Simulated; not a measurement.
# BiPO4 (P2_1/m): Te_O, q = 0, part 2 of 2

Aim: the structure, spin and electronic states of Te_O in BiPO4 (P2_1/m) with charge 0. The model is a cell of 72 host atoms with 1 O taken out and 1 Te put in.

Plane-wave PAW DFT, PBEsol; relaxation and single points of a defect supercell.

So far: The structure; Relaxation, PBEsol.

## Step 2: Relaxation, PBEsol (continued)

Level of this step: plane-wave PAW DFT, PBEsol; relaxation of all atoms of a defect supercell.

Step by step:

| step | energy less that of the first step (eV) | largest force component (eV/Å) |
| --- | --- | --- |
| 1 | 0.0000 | 88.4257 |
| 2 | -18.0016 | 20.3177 |
| 3 | -23.0428 | 6.5405 |
| 4 | -25.4070 | 2.1710 |
| 5 | -25.8335 | 0.8087 |
| 6 | -25.9690 | 0.3734 |
| 7 | -26.0640 | 0.2781 |
| 8 | -26.1380 | 0.3890 |
| 9 | -26.1710 | 0.3010 |
| 10 | -26.1801 | 0.1273 |
| 11 | -26.1775 | 0.1824 |
| 12 | -26.1937 | 0.0679 |
| 13 | -26.1953 | 0.0323 |
| 14 | -26.1958 | 0.0228 |
| 15 | -26.1959 | 0.0366 |
| 16 | -26.1963 | 0.0135 |
| 17 | -26.1963 | 0.0135 |

Relaxation step 11 was tried and not accepted.

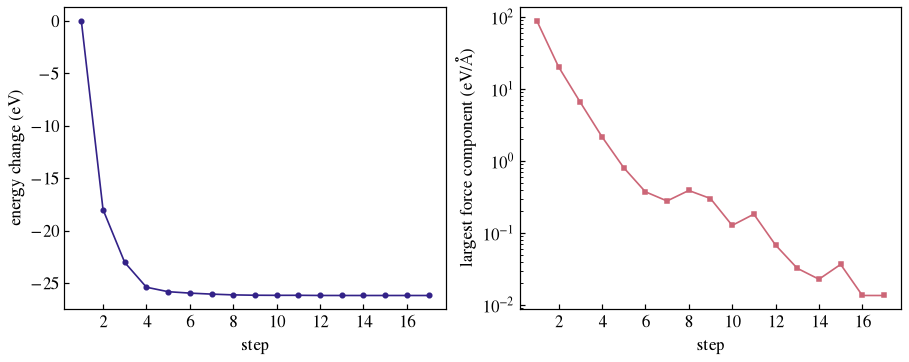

Energy and largest force along the relaxation.

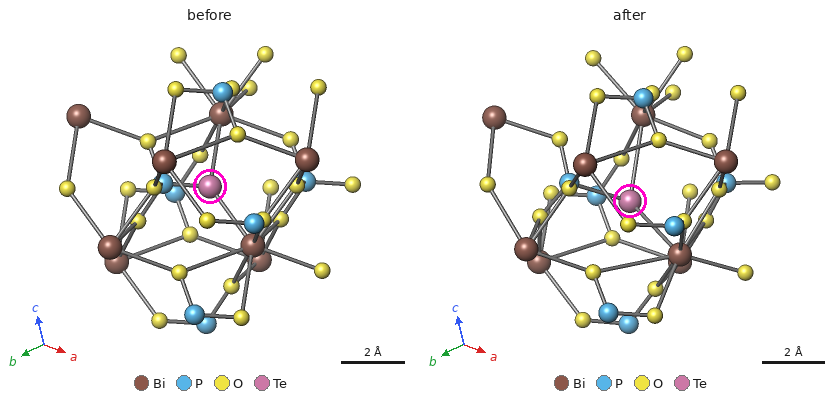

Before and after: the atoms that start within 5 Å of the centre. Te71, which moves most, is ringed if it is among them.

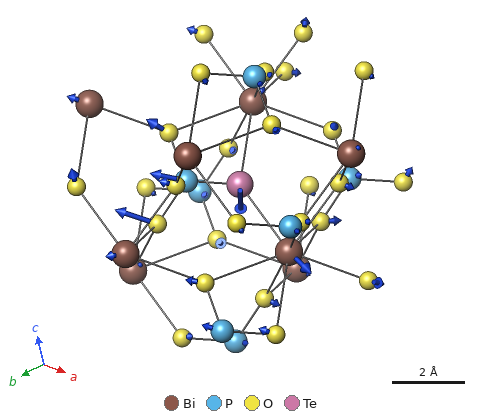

Displacements in the relaxation from the typed sites near the centre, exaggerated, the mean shift taken out; the longest in the cell stands for 0.79 Å.

The atoms that moved most (Å, from the sites as typed, ahead of the random displacement, the mean shift of all atoms taken out):

| atom | dx | dy | dz | length |
| --- | --- | --- | --- | --- |
| Te71 | 0.173 | 0.764 | -0.076 | 0.787 |
| O59 | -0.606 | -0.029 | 0.224 | 0.647 |
| P47 | -0.465 | 0.002 | 0.120 | 0.480 |
| Bi6 | 0.192 | -0.164 | -0.379 | 0.455 |
| O53 | -0.320 | -0.158 | 0.122 | 0.377 |
| O18 | 0.228 | 0.153 | 0.023 | 0.275 |
| O66 | 0.130 | 0.234 | 0.030 | 0.270 |
| O70 | -0.091 | -0.213 | 0.132 | 0.266 |

The largest force component ends at 0.0135 eV/Å, within the tolerance of 0.02 eV/Å. The energy fell by 26.20 eV, counted from the randomly displaced start.

Neighbours of Te71 at the end:

| atom | distance (Å) |
| --- | --- |
| P47 | 2.327 |
| O60 | 2.675 |
| Bi6 | 2.851 |
| Bi42 | 2.925 |
| O51 | 2.993 |
| O59 | 3.016 |
| O15 | 3.027 |
| O66 | 3.076 |
| O53 | 3.115 |

## Step 3: Levels and charges at this geometry

The relaxed structure is kept and the sampling changed to a 2×2×2 shifted mesh. This run also reports how far each state near the gap is spread.

The sampling is now a 2×2×2 shifted mesh.

File q0.point/input.yaml:

```yaml
crystal:
  checkpoint: "../q0.relax.run"
  host: checkpoint
basis:
  ecutwfc: 420
  xc_grid: 2
hamiltonian:
  xc: pbesol
kpoints:
  mp_grid: { grid: [2, 2, 2], shift: [0.5, 0.5, 0.5] }
scf:
  occupations: { method: fermi_dirac, width: 0.01 }
  max_iter: 60
output:
  forces: true
  eigenvalues: true
  charged_corrections:
    epsilon: [4.41, 4.08, 4.45]
    static_epsilon: [[43.13, 0.0, -29.93], [0.0, 29.24, 0.0], [-29.93, 0.0, 48.65]]
    defect_position: [0.637772, 0.612228, 0.658806]
  eigenstates: { localisation: true }
  populations: true
  band_densities: [{ bands: [v1, v1] }, { bands: [c1, c1] }]
  write_density: true
  write_potential: true
  volumetric_format: npy
  elf: true
checkpoint:
  read: "../q0.relax.run"
  write: "../q0.point.run"
  compress: false
  write_wavefunctions: false
  write_every: 100000
```

On the command line:

```
> dft run input.yaml --threads 4 --pin off --max-ram 7536MiB --backend cpu --events-out ev --progress --plain --runs-dir out
```

Numbers of over 12 decimals in the logs are rounded to 6 here.

Output:

```text
[...]
crystal.checkpoint: the structure is that of <dir>, a `relax` run, at its step 17: its result, under pbesol at a charge of 0 e; 72 atoms read, 0 with a starting moment; crystal.structure_sha256 for this input is
[...]
Crystal: 72 atoms, lattice volume = 960.266 Å³
Basis set: ecut = 420 eV, 18785 PW (Γ), exchange–correlation on 160×120×128 points (8 copies of the dense FFT grid, shifted against one another)
Bands: 341, of which v1, the nominal top of the filled ones, is band 269 counted from 1 (268 counted from 0)
Symmetry: 1 space group operations
[...]
k-points: 4 of 8 (time reversal used)
[...]
SCF iter   6: F=-189063.711005 eV  HF=-189063.711005 eV  |F-HF|=4.07e-9  |Δ(HF+E_count)|=   2.54e-8  Δρ=1.22e-6  dr2=1.54e-8  ethr=1.86e-11  ⟨swp⟩=11.0  Hψ=8813  notcnv=0
SCF 1 converged in 6 iterations: F = -189063.711005 eV  dr2 = 1.54e-8
[...]
SCF converged after 6 iterations
Free energy (F): -189063.711005 eV
[...]
Internal energy: -189063.711005 eV  (E = F + TS)
E sigma→0 (E₀):  -189063.711005 eV
Fermi energy:    9.516952 eV
[...]
--- Forces (eV/Å), atoms counted from 1 ---
  atom   1  Bi    -0.00674749    -0.00360414    -0.00064352
  atom   2  Bi    -0.00306749    -0.01034638    -0.00113323
  [... 3 atoms left out ...]
  atom   6  Bi     0.00994683    -0.00040065     0.00075496
  [... 35 atoms left out ...]
  atom  42  Bi    -0.00286621     0.00707020    -0.00358817
  [... 4 atoms left out ...]
  atom  47  P      0.00799869     0.00368940     0.00763829
  atom  48  P      0.00452011    -0.01142186     0.02381531
  [... 4 atoms left out ...]
  atom  53  O     -0.00887524    -0.00288550    -0.01109688
  [... 2 atoms left out ...]
  atom  56  O     -0.01469620    -0.00978984    -0.00802343
  atom  57  O     -0.00187178    -0.00264860    -0.00272381
  [... 1 atom left out ...]
  atom  59  O      0.00621125     0.00328315     0.00157888
  atom  60  O     -0.00199080     0.01494100    -0.00515632
  [... 10 atoms left out ...]
  atom  71  Te    -0.01033639    -0.00270676     0.00898089
  [... 1 atom left out ...]
  max |Σ_I F_I| component: 2.37e-5 eV/Å
--- Band table (eV) ---
[...]
[... further k-points left out ...]
--- Löwdin populations: 72 sites ---
  site symbol       q [e]
     0     Bi     13.4193
     1     Bi     13.4228
  [... 3 atoms left out ...]
     5     Bi     13.6306
  [... 35 atoms left out ...]
    41     Bi     13.6026
  [... 4 atoms left out ...]
    46      P      3.2690
    47      P      2.9093
  [... 4 atoms left out ...]
    52      O      6.7708
  [... 2 atoms left out ...]
    55      O      6.7804
    56      O      6.8057
  [... 1 atom left out ...]
    58      O      6.7804
    59      O      6.8257
  [... 10 atoms left out ...]
    70     Te     15.9181
  [... 1 atom left out ...]
  spilling = 0.011265 (of n_electrons = 538.000000)
--- Band densities, each state counted as filled ---
  window                                       electrons  max residual (eV)  cut levels
  bands: [v1, v1]                               2.000000             2.3e-9           0
  bands: [c1, c1]                               2.000000             3.5e-4           0
```

It took 2.3 min on 4 threads of Arm Neoverse V2, shared host; peak memory 5.2 GiB; 8.3 min of CPU time.

Reading the cycles: dr2 is the Hartree energy of the density residual (eV), the measure of convergence; HF is the Harris–Foulkes estimate of the energy, which meets the free energy F at convergence.

Under PBEsol at a 2×2×2 shifted mesh the largest force component on this structure is 0.02 eV/Å.

States next to the filling edge at the first k-point, on the run's own zero (eigenstates.tsv). The participation number counts the atoms that a state is spread over, of 72; bands count from 0.

| spin | band | energy (eV) | occupation | participation | largest share on | share |
| --- | --- | --- | --- | --- | --- | --- |
| both | 263 | 6.697 | 2.00 | 39.7 | O15 | 0.06 |
| both | 264 | 6.750 | 2.00 | 35.3 | O70 | 0.08 |
| both | 265 | 6.880 | 2.00 | 52.6 | O60 | 0.04 |
| both | 266 | 7.252 | 2.00 | 11.1 | Te71 | 0.18 |
| both | 267 | 7.747 | 2.00 | 6.1 | Te71 | 0.37 |
| both | 268 | 8.047 | 2.00 | 3.8 | Te71 | 0.50 |
| both | 269 | 11.123 | 0.00 | 19.6 | Bi42 | 0.15 |
| both | 270 | 11.257 | 0.00 | 36.0 | Bi6 | 0.08 |
| both | 271 | 11.306 | 0.00 | 33.0 | Bi38 | 0.11 |
| both | 272 | 11.419 | 0.00 | 30.8 | Bi37 | 0.08 |
| both | 273 | 11.514 | 0.00 | 32.7 | Bi6 | 0.08 |

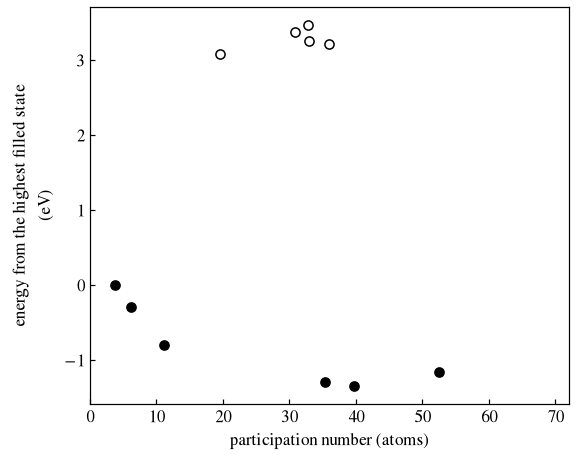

States next to the filling edge at the first k-point: energy against spread. Filled marks are occupied, open marks empty.

Under PBEsol at the first k-point of a 2×2×2 shifted mesh, the highest filled state is spread over 4 of 72 atoms, and the lowest empty one, 3.08 eV above it, is spread over 20 of 72 atoms.

Valence electrons by atom (Löwdin), nearest atoms first, with the excess over far atoms of the same element, which can also hold differences between inequivalent host sites (the log counts sites from 0):

| atom | distance from the centre (Å) | electrons | excess |
| --- | --- | --- | --- |
| Te71 | 0.79 | 15.918 | - |
| P47 | 2.02 | 3.269 | 0.378 |
| O56 | 2.75 | 6.780 | -0.016 |
| Bi42 | 2.78 | 13.603 | 0.177 |
| O53 | 2.79 | 6.771 | -0.025 |
| Bi6 | 2.85 | 13.631 | 0.205 |
| O57 | 3.03 | 6.806 | 0.010 |
| O59 | 3.06 | 6.780 | -0.016 |

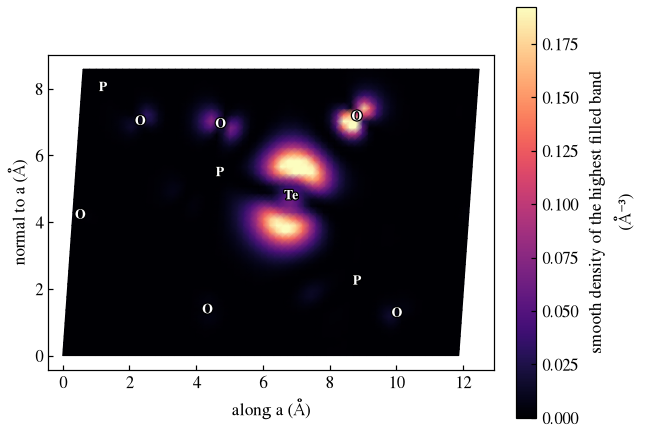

Smooth density of the highest filled band in the ab plane at fractional z = 0.659, through the centre, with atoms of P and O and Te within 0.45 Å of it.

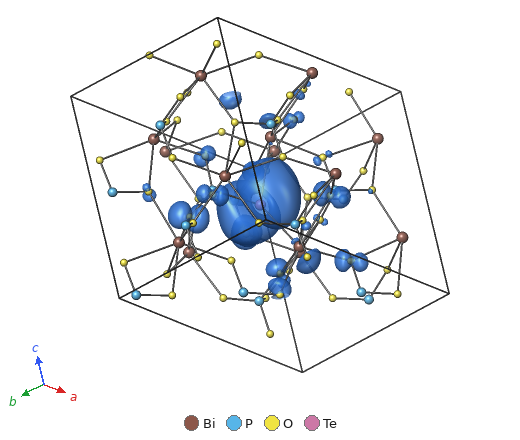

Surface of smooth density of the highest filled band = 0.016 Å⁻³, which holds about 70 % of the integral of its size.

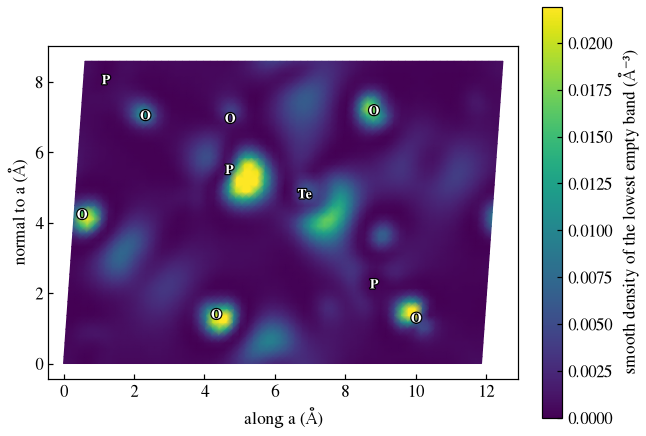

Smooth density of the lowest empty band in the ab plane at fractional z = 0.659, through the centre, with atoms of P and O and Te within 0.45 Å of it.

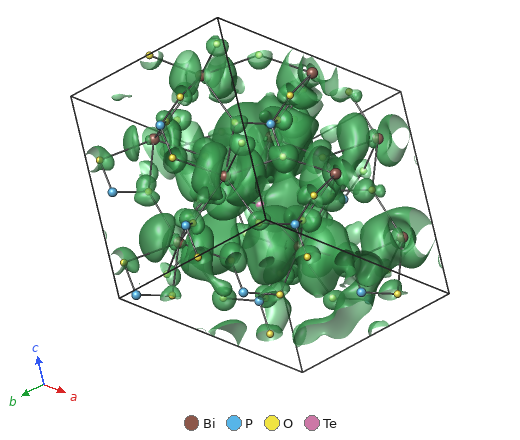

Surface of smooth density of the lowest empty band = 0.0026 Å⁻³, which holds about 70 % of the integral of its size.

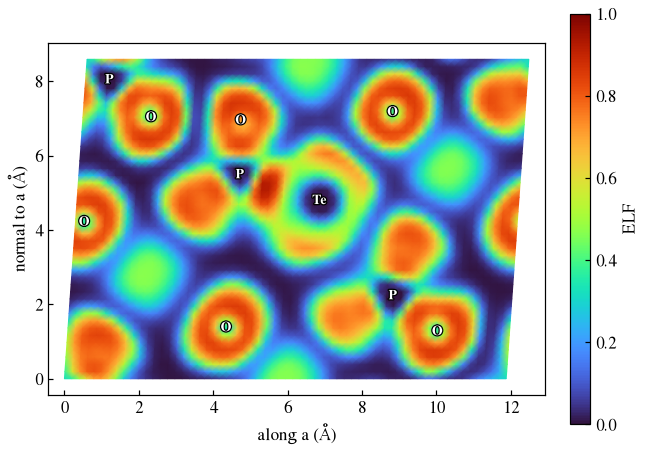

ELF in the ab plane at fractional z = 0.659, through the centre, with atoms of P and O and Te within 0.45 Å of it. It is the smooth field of the valence electrons, not physical close to the nuclei.

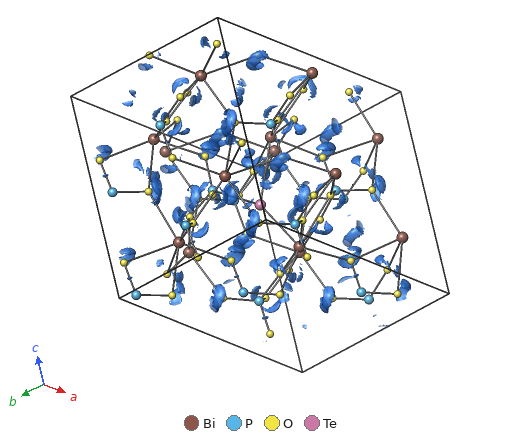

Surface of ELF = 0.85.

## Step 4: Results

```json
{"charge": "0", "total moment": "none, the run has no spin polarisation", "energy gained in the first finished relaxation of this state as set up": "26.20 eV, from the randomly displaced start", "largest displacement from the ideal sites": "0.79 Å", "neighbours of Te71": "P 2.33, O 2.67, Bi 2.85, Bi 2.92, O 2.99, O 3.02, O 3.03 Å", "move of Te71 off its site": "0.79 Å", "highest filled state at the first k-point": "spread over 4 of 72 atoms", "lowest empty state at the first k-point": "3.08 eV above it, spread over 20 of 72 atoms"}
```

**Reading.** At charge 0 the cell relaxes by 26.20 eV from its start (a figure that depends in part on that start) in its first finished relaxation; after the last one (PBEsol) atoms stand up to 0.79 Å from the ideal sites; at the first k-point the highest filled state is spread over 4 of 72 atoms and the lowest empty one lies 3.08 eV above it. place-levels (PBEsol) holds charge 0 at 0 μB, and puts (+1/0) at 1.09 eV and (0/−1) at 3.82 eV above the valence top, with a gap of 3.75 eV. The energy fell by 26.196 eV from the randomly displaced start; against the sites as typed, Te71 ends farthest off, by 0.79 Å, once the mean shift is taken out. Te71 ends 0.79 Å from where it was put, so the defect's name tells the start alone. What this leaves open: the images are only 8.6 Å apart; PBEsol makes the gap too small and tends to spread out bound carriers; spin–orbit coupling, which can matter with heavy atoms, is left out.

[Logs are printed without paths, hosts, clocks, repeated set-up lines and the standing remarks that a program may print on its own settings, such as how far it seeks lower states.]

[Hosts, paths, dates, database ids (printed as entryN), source tags and the programs' standing remarks are cut or masked in the printed files.]

[A defect's name tells the site on which it was built; relaxed atoms can leave that site.]

[For some hosts the program warned that the k-mesh of the response run may be too coarse for force constants and the static dielectric constant; such warnings are not shown here.]
